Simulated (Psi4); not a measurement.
**CCl3F (trichlorofluoromethane): SVWN5/6-31G(d) (spherical functions)**

What is the energy change on altering one bond length of CCl3F (trichlorofluoromethane) at SVWN5/6-31G* (spherical functions)? 

The calculation is run with Psi4 1.11.

**Experimental background.**

From NIST CCCBDB, for the gas: dipole moment 0.45 D.

The runs below are set against these values where they give the same quantity.

## Step 1: The system as given

The species is CCl3F (5 atoms), meant as a singlet with charge 0. SMILES: `FC(Cl)(Cl)Cl`. The coordinates come from a PBE0-D4/def2-TZVP relaxation.

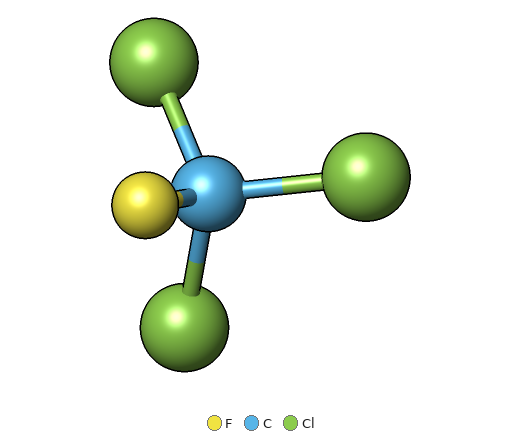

The structure, seen from a chosen angle (fluorine yellow, carbon blue, chlorine green).

## Step 2: A single-point energy at SVWN5/6-31G(d) (spherical functions)

job.py

```python
import psi4

psi4.set_memory('2200 MB')
psi4.set_num_threads(1)
psi4.core.set_output_file('run.log', False)

molecule = psi4.geometry("""
F      1.72320346    -1.55095492     1.28002489
C      0.08441407    -0.07598589     0.06272001
Cl    -2.61634472     0.29783973     1.96718600
Cl    -0.71803924    -1.53914413    -2.81410456
Cl     1.52674753     2.86824521    -0.49584524
units bohr
symmetry c1
""")

psi4.set_options({
    'basis': '6-31G*',
    'puream': True,
    'e_convergence': 1e-09,
    'd_convergence': 1e-08,
    'scf_type': 'pk',
    'dft_radial_points': 99,
    'dft_spherical_points': 590,
})

energy_value = psi4.energy('scf', dft_functional={"name": "SVWN5", "x_functionals": {"LDA_X": {}}, "c_functionals": {"LDA_C_VWN": {}}})
print(f'scf energy: {energy_value:.10f} Eh')
```

Command:

```
$ python job.py
```

run.log:

```text
[...]
  Running in c1 symmetry.
[...]
  Nuclear repulsion =  368.460948696479875
[...]
  Multiplicity = 1
[...]
  Nalpha       = 33
  Nbeta        = 33
[...]
    Number of basis functions: 82
[...]
   @RKS iter   1: -1513.00365730577960    1.93747e-01   3.47281e-03 DIIS/ADIIS
[...]
   @RKS iter  10: -1513.04470141589672   -3.41061e-11   4.39644e-09 DIIS
[...]
    Orbital Energies [Eh]
    ---------------------
    Doubly Occupied:
       1A   -100.325073     2A   -100.325072     3A   -100.325033
       4A    -24.154785     5A    -10.036491     6A     -9.170696
       7A     -9.170695     8A     -9.170570     9A     -7.032818
      10A     -7.032784    11A     -7.032783    12A     -7.019715
      13A     -7.019714    14A     -7.019691    15A     -7.019589
      16A     -7.019580    17A     -7.019579    18A     -1.178986
      19A     -0.877411    20A     -0.791772    21A     -0.791771
      22A     -0.606748    23A     -0.516409    24A     -0.499846
      25A     -0.499845    26A     -0.383022    27A     -0.383022
      28A     -0.338774    29A     -0.327763    30A     -0.327762
      31A     -0.296163    32A     -0.296162    33A     -0.282424
[...]
  @RKS Final Energy: -1513.04470141589672
   => Energetics <=
    Nuclear Repulsion Energy =            368.4609486964798748
    One-Electron Energy =               -2829.8215950646140300
    Two-Electron Energy =                1043.5100734919856222
    DFT Exchange-Correlation Energy =     -95.1941285397484762
    Empirical Dispersion Energy =           0.0000000000000000
    VV10 Nonlocal Energy =                  0.0000000000000000
    Total Energy =                      -1513.0447014158967249
[...]
 Multipole Moments:
 ------------------------------------------------------------------------------------
     Multipole            Electronic (a.u.)      Nuclear  (a.u.)        Total (a.u.)
 ------------------------------------------------------------------------------------
 L = 1.  Multiply by 2.5417464519 to convert [e a0] to [Debye]
 Dipole X            :          0.3743381           -0.4077951           -0.0334570
 Dipole Y            :         -0.3369204            0.3670308            0.0301104
 Dipole Z            :          0.2780849           -0.3029148           -0.0248299
 Magnitude           :                                                    0.0514055
[...]
```

The script printed:

```text
scf energy: -1513.0447014159 Eh
```

Wall time 14 s (1 thread of Intel Xeon at 2.50GHz (Skylake/Cascade Lake), shared host); peak memory 0.43 GiB.

## Step 3: The distorted shape: energy and gradient at SVWN5/6-31G(d) (spherical functions)

input.dat

```
memory 2200 mb

molecule {
  0 1
  F
  C 1 1.5327
  Cl 2 1.759929 1 108.50917
  Cl 2 1.759933 1 108.50817 3 -120.00052
  Cl 2 1.759927 1 108.50825 4 -119.99894
  units angstrom
  symmetry c1
  no_reorient
  no_com
}

set {
  basis                6-31G*
  puream               true
  e_convergence        1e-09
  d_convergence        1e-08
  scf_type             pk
  dft_radial_points    99
  dft_spherical_points 590
}

gradient('scf', dft_functional={"name": "SVWN5", "x_functionals": {"LDA_X": {}}, "c_functionals": {"LDA_C_VWN": {}}})
```

Command:

```
$ psi4 input.dat output.dat -n 1
```

output.dat, shortened:

```text
[...]
  Running in c1 symmetry.
[...]
  Nuclear repulsion =  360.150241889260144
[...]
  Multiplicity = 1
[...]
  Nalpha       = 33
  Nbeta        = 33
[...]
    Number of basis functions: 82
[...]
   @RKS iter   1: -1512.98213898002268   -2.34109e-03   3.70580e-03 DIIS/ADIIS
[...]
   @RKS iter  10: -1513.02443726733122   -5.34328e-11   8.23534e-09 DIIS
[...]
  @RKS Final Energy: -1513.02443726733122
   => Energetics <=
    Nuclear Repulsion Energy =            360.1502418892601440
    One-Electron Energy =               -2813.4413071753351687
    Two-Electron Energy =                1035.3690231839725584
    DFT Exchange-Correlation Energy =     -95.1023951652286001
    Empirical Dispersion Energy =           0.0000000000000000
    VV10 Nonlocal Energy =                  0.0000000000000000
    Total Energy =                      -1513.0244372673312228
[...]
 Multipole Moments:
 ------------------------------------------------------------------------------------
     Multipole            Electronic (a.u.)      Nuclear  (a.u.)        Total (a.u.)
 ------------------------------------------------------------------------------------
 L = 1.  Multiply by 2.5417464519 to convert [e a0] to [Debye]
 Dipole X            :          0.0000088           -0.0000002            0.0000086
 Dipole Y            :         -0.0000146            0.0000013           -0.0000134
 Dipole Z            :         -0.3008359            0.7122036            0.4113677
 Magnitude           :                                                    0.4113677
[...]
  -Total Gradient:
     Atom            X                  Y                   Z
    ------   -----------------  -----------------  -----------------
       1       -0.000000311737     0.000002018185    -0.085027317456
       2       -0.000001069815    -0.000008096027     0.057809060160
       3        0.000000936758    -0.004683128302     0.009077498391
       4       -0.004054991747     0.002339784536     0.009077803308
       5        0.004050087336     0.002338330755     0.009074945745
[...]
```

It took 26 s on 1 thread of Intel Xeon at 2.50GHz (Skylake/Cascade Lake), shared host; peak memory 0.43 GiB.

## Step 4: Results

At SVWN5/6-31G* (spherical functions):

| quantity | value |
| --- | --- |
| first shape: total energy | -1513.04470 Eh |
| first shape: dipole moment | 0.13 D |
| first shape: HOMO energy | -7.69 eV |
| first shape: LUMO energy | -2.34 eV |
| first shape: HOMO–LUMO gap | 5.34 eV |
| distorted shape: total energy | -1513.02444 Eh |
| distorted shape: dipole moment | 1.05 D |
| distorted shape: HOMO energy | -7.85 eV |
| distorted shape: LUMO energy | -2.58 eV |
| distorted shape: HOMO–LUMO gap | 5.27 eV |
| distorted shape: largest force on an atom | 4.372 eV/Å |
| energy change with the F1–C2 bond stretched from 1.333 to 1.533 Å | 0.551 eV |

What this shows: With the F1–C2 bond stretched from 1.333 to 1.533 Å the energy rises by 0.55 eV (53.2 kJ/mol). The first shape isn't relaxed at this level, so the change isn't measured from a minimum. The measured dipole moment is 0.45 D (NIST CCCBDB); the computed value is 0.32 D (71 %) too low.
